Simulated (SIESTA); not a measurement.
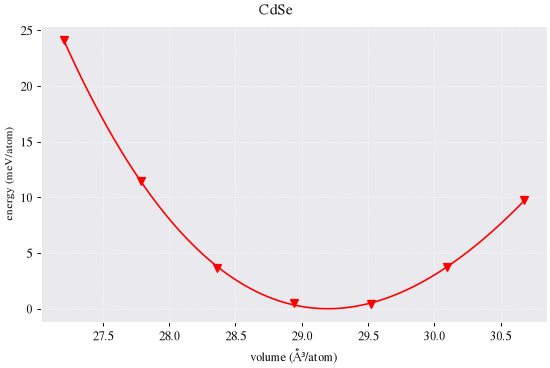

The picture above shows the energy against volume for CdSe, space group F-43m (No. 216).

Cell as given: a = 4.342 Å, b = 4.342 Å, c = 4.342 Å, α = 60.00°, β = 60.00°, γ = 60.00°; 2 atoms.

Method: DFT in numerical atomic orbitals with pseudopotentials, no spin polarisation; energies at scaled volumes of the given cell, shape and fractions fixed, counted from the fit's minimum, third-order Birch-Murnaghan fit (SIESTA 5.4.2). Level: PBE.

k mesh 8×8×8; occupations Fermi–Dirac; smearing width 0.05 eV; potentials PseudoDojo 0.4 standard NC; program settings basis SZ, mesh cutoff 800 Ry.

Tabulate the plotted points.

```
volume (Å³/atom)  energy (meV/atom)
           27.21              24.15
           27.78              11.46
           28.36               3.70
           28.94               0.52
           29.52               0.45
           30.10               3.72
           30.68               9.75
```

Caveats: basis lacks empty p and d shells; basis without polarisation orbitals.

Cost: the PBE equation of state behind this (2 atoms in its input) needed 31 s of wall time on one thread of Arm Neoverse V1. The host was shared with other jobs.
